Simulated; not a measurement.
Run report: CaSi, single-point calculation

System: CaSi (Cmcm, 4 atoms in the cell).
Method: DFT r2SCAN, scalar-relativistic, plane waves, PAW, no spin polarisation.

The structure derives from an entry of the Crystallography Open Database. It belongs to a series of runs on one base structure; here: as before, with the keys of group spin set back to the reference's. Figures and captions count atoms from 1; the log counts them from 0 in places.

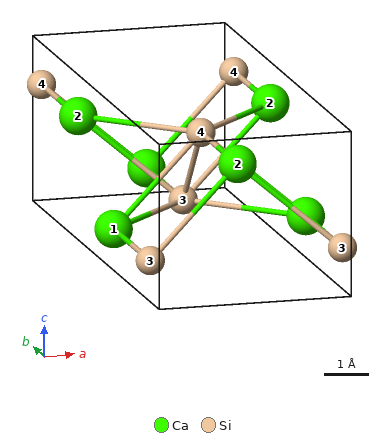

The structure as given in the input (ball-and-stick view of the cell 2 times as large as that of the calculation, set on its symmetry axes, seen slightly off an axis; atoms are numbered from 1 in the order of the input).

The input
```yaml
crystal:
  lattice:
    - [2.295, -5.3975, 0.0]
    - [2.295, 5.3975, 0.0]
    - [0.0, 0.0, 3.91]
  atoms:
    - { symbol: Ca, position: [0.64, 0.36, 0.25] }
    - { symbol: Ca, position: [0.36, 0.64, 0.75] }
    - { symbol: Si, position: [0.93, 0.07, 0.25] }
    - { symbol: Si, position: [0.07, 0.93, 0.75] }
basis:
  ecutwfc: 500
  ecutrho_ratio: 12
kpoints:
  mp_grid: { kspacing: 0.83 }
hamiltonian:
  xc: r2scan
scf:
  occupations: { method: gaussian, width: 0.1 }
output:
  forces: true
  stress: true
  eigenvalues: true
```

Command:
```bash
dft run input.yaml --threads 1 --pin off --max-ram 1331MiB --backend cpu --events-out ev --progress --plain --runs-dir out
```

Log
```
Engine: dft, aarch64-unknown-linux-gnu
Pseudopotentials: kind: paw
Pseudopotential: Ca, paw, valence charge 10, recommended cutoff 500 eV (meta_gga), Ca.paw
Pseudopotential: Si, paw, valence charge 4, recommended cutoff 500 eV (meta_gga), Si.paw
Functional definition: r2SCAN
  parameter k0 = 0.174
  parameter k1 = 0.065
  parameter a1 = 4.9479
  exchange = r2scan_x(k0 = k0, k1 = k1, a1 = a1)
  correlation = r2scan_c
Crystal: 4 atoms, lattice volume = 96.868 Å³
Basis set: ecut = 500 eV, 2441 PW (Γ), exchange–correlation on 300×300×200 points (64 copies of the dense FFT grid, shifted against one another)
Bands: 18, of which v1, the nominal top of the filled ones, is band 14 counted from 1 (13 counted from 0)
Symmetry: 8 space group operations
Space group: Cmcm (ITA 63), of the structure as read, at distance tolerance 4.6e-5 Å
k-points: 6 of 8
Non-local potential: Ca, projectors of the file, l = 0: 3, l = 1: 2, l = 2: 2
Non-local potential: Si, projectors of the file, l = 0: 2, l = 1: 2, l = 2: 2
PAW form: soft (Blöchl's): semilocal exchange-correlation on the pseudo side does not see the compensation charge
PAW frozen core: Ca, regenerated for the run's functional (the file was generated under x = pbe(κ = 0.804, μ = 0.2195149727645171), c = pbe(β = 0.06672455060314922))
PAW frozen core: Si, regenerated for the run's functional (the file was generated under x = pbe(κ = 0.804, μ = 0.2195149727645171), c = pbe(β = 0.06672455060314922))
PAW one-centre angular grid: Ca, 302 points (default); XC on 160 Gauss nodes
PAW one-centre angular grid: Si, 302 points (default); XC on 160 Gauss nodes
Initial density: superposition of atomic densities (neutral atoms: chi_scale 0, normalization atom), corrected by the library's trained network
Initial wavefunctions: pseudopotential atomic-orbital guess
Functional: x = r2scan, c = r2scan; τ floored in thin density (d = 2e-4 eV/Å³)
SCF iter   1: F=—  HF=-4923.415939 eV  |F-HF|=—  |Δ(HF+E_count)|=         —  Δρ=6.36e-3  dr2=4.54e-2  dr2_τ=1.58e-2  ethr=1.77e-3  ⟨swp⟩=8.0  Hψ=662  notcnv=0
preconditioner: auto → Kerker (q_TF=auto, 2.218 Å⁻¹)  [metal: Δε(μ)=0.063 eV  Ē_g=6.104 eV  σ=0.100 eV  W_gap=0.33  n_scr=20 (ndim 8)  ℏωp=13.1 eV  f_vac=0.000  D(μ)=5.16/eV (n_scr^D=44)]
SCF iter   2: F=—  HF=-4923.535240 eV  |F-HF|=—  |Δ(HF+E_count)|=   1.19e-1  Δρ=4.11e-3  dr2=2.40e-2  dr2_τ=2.40e-4  ethr=1.62e-4  ⟨swp⟩=3.0  Hψ=258  notcnv=0
SCF iter   3: F=—  HF=-4923.535937 eV  |F-HF|=—  |Δ(HF+E_count)|=   6.97e-4  Δρ=7.47e-4  dr2=6.11e-4  dr2_τ=8.60e-5  ethr=8.59e-5  ⟨swp⟩=2.0  Hψ=163  notcnv=0
SCF iter   4: F=—  HF=-4923.536386 eV  |F-HF|=—  |Δ(HF+E_count)|=   4.50e-4  Δρ=3.07e-4  dr2=1.40e-4  dr2_τ=1.72e-6  ethr=2.18e-6  ⟨swp⟩=2.0  Hψ=138  notcnv=0
SCF iter   5: F=—  HF=-4923.536485 eV  |F-HF|=—  |Δ(HF+E_count)|=   9.88e-5  Δρ=8.03e-5  dr2=1.01e-5  dr2_τ=3.78e-7  ethr=5.01e-7  ⟨swp⟩=2.0  Hψ=146  notcnv=0
SCF iter   6: F=—  HF=-4923.536487 eV  |F-HF|=—  |Δ(HF+E_count)|=   1.70e-6  Δρ=2.74e-5  dr2=1.52e-6  dr2_τ=6.57e-8  ethr=3.60e-8  ⟨swp⟩=3.0  Hψ=184  notcnv=0
SCF iter   7: F=—  HF=-4923.536487 eV  |F-HF|=—  |Δ(HF+E_count)|=   4.40e-7  Δρ=8.50e-6  dr2=1.32e-7  dr2_τ=4.32e-9  ethr=5.41e-9  ⟨swp⟩=2.2  Hψ=149  notcnv=0
SCF iter   8: F=-4923.536487 eV  HF=-4923.536487 eV  |F-HF|=4.14e-10  |Δ(HF+E_count)|=   3.05e-8  Δρ=3.06e-6  dr2=2.12e-8  dr2_τ=3.47e-10  ethr=3.57e-10  ⟨swp⟩=5.3  Hψ=504  notcnv=0
SCF 1 converged in 8 iterations: F = -4923.536487 eV  dr2 = 2.12e-8
  greatest PAW one-centre occupation: 0.995 electrons in one spin orbital (limit 2), on the Ca atom at site 1 (counted from 0), in its partial waves of l = 0
SCF converged after 8 iterations
Free energy (F): -4923.536487 eV
Harris-Foulkes:  -4923.536487 eV  (|F-HF|=4.14e-10)
Internal energy: -4923.511941 eV  (E = F + TS)
E sigma→0 (E₀):  -4923.524214 eV
Entropy (-TS):   -0.024546 eV (-6.137 meV/atom)
Fermi energy:    7.473137 eV
--- Per-component energies (eV) ---
  E_band       = -287.058936
  E_kinetic    = 636.719024
  E_local      = -1573.645849  (includes V_loc(G=0)·N_el)
  E_nonlocal   = 175.569646
  E_hartree    = 530.472003
  E_xc         = -376.080229
  E_vxc        = -486.272151  (∫ρ·V_xc dr)
  E_paw        = -2766.368542  (= ΣΔE_a)
  E_vpaw       = -127.277637  (= ΣTr[D̂ρ^β])
  E_aug_tail   = -0.000000  (compensation charges beyond the density's cutoff)
  E_vtau       = 26.902024  (kinetic-family band-sum trace: ∫τ·v_τ [+ j·A + Jᵃ·Aᵃ] dr)
  E_ewald      = -1549.583798
  E_core_change = -0.594197  (= ΣΔE_core)
  E_smearing   = -0.024546  (= −TS)
  E_closure    = -0.000000  (closes the sum)
  Σ components = -4923.536487   (vs F -4923.536487, Δ=0.00e0)
--- Forces (eV/Å), atoms counted from 1 ---
  atom   1  Ca     0.00000000     0.15253725     0.00000000
  atom   2  Ca     0.00000000    -0.15253725     0.00000000
  atom   3  Si     0.00000000    -0.71659113     0.00000000
  atom   4  Si     0.00000000     0.71659113     0.00000000
  max |Σ_I F_I| component: 1.11e-16 eV/Å
--- Stress (GPa, compression-positive) ---
       -2.608508       0.000000       0.000000
        0.000000      -1.816260       0.000000
        0.000000       0.000000      -0.742956
  P = ⅓ Tr σ = -1.7226 GPa (-17.226 kbar)
--- Band table (eV; the first three rows and the last of 6) ---
  k-point 0: bands = ["-35.3975", "-35.3712", "-15.6593", "-15.5613", "-15.5307", "-15.5285", "-15.4810", "-15.4550", "-3.0216", "1.9657", "4.8145", "5.0719", "5.7747", "7.4719", "8.3929", "8.5464", "10.5743", "10.9443"]
  k-point 1: bands = ["-35.3793", "-35.3793", "-15.5848", "-15.5848", "-15.5569", "-15.5569", "-15.5347", "-15.5347", "-0.6578", "-0.6578", "4.8750", "4.8750", "6.1171", "6.1171", "7.4440", "7.4440", "10.6019", "10.6019"]
  k-point 2: bands = ["-35.3906", "-35.3769", "-15.6468", "-15.6063", "-15.5346", "-15.5088", "-15.4901", "-15.4711", "-2.5295", "2.0544", "3.3506", "5.2391", "5.5603", "6.6913", "8.9939", "9.2994", "9.3181", "10.8531"]
  k-point 5: bands = ["-35.3793", "-35.3793", "-15.6547", "-15.6547", "-15.5350", "-15.5350", "-15.4882", "-15.4882", "-0.4809", "-0.4809", "3.9522", "3.9522", "6.3228", "6.3228", "8.8102", "8.8102", "10.1620", "10.1620"]
```

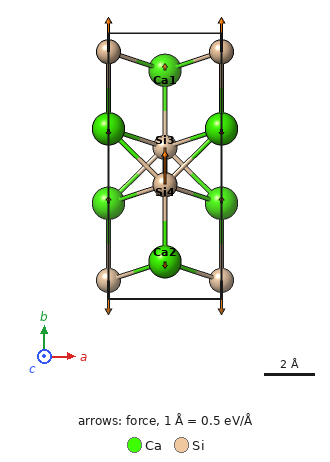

Forces on the atoms as orange arrows (ball-and-stick view of the cell 2 times as large as that of the calculation, set on its symmetry axes, along the c axis; atoms are numbered from 1 in the order of the input). The largest act on Si3, Si4 (0.72 eV/Å). The geometry is not a stationary point of this energy.

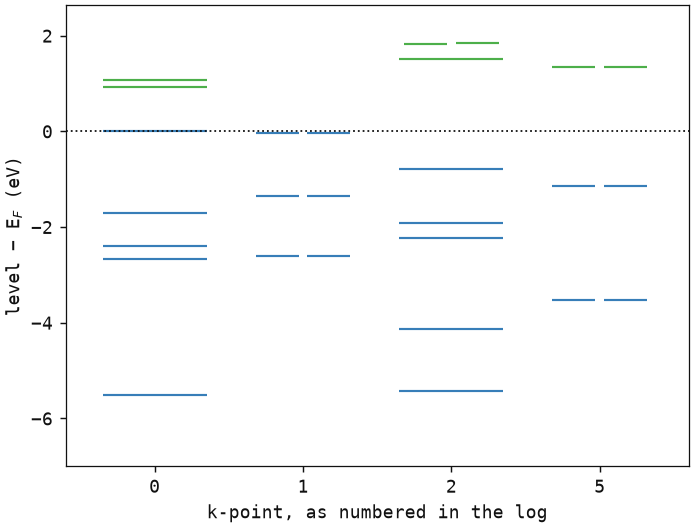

Kohn–Sham levels near the Fermi level (dotted) at the few k-points that the log prints; levels within 0.02 eV of each other stand side by side. The system is metallic on the full mesh.

Key numbers

| quantity | value |
| --- | --- |
| outcome | converged |
| space group (tolerance 0.01 Å) | Cmcm (63) |
| electrons treated | 28 |
| free energy | −4923.5365 eV |
| Fermi energy | 7.473 eV |
| gap on the k-point mesh | none (metallic) |
| pressure | −1.72 GPa |
| largest force (length of the vector) | 0.717 eV/Å |
| hardware | 1 thread of an Arm (aarch64) CPU, shared host |
| wall time | 39 s |
| peak memory | 1.2 GiB |
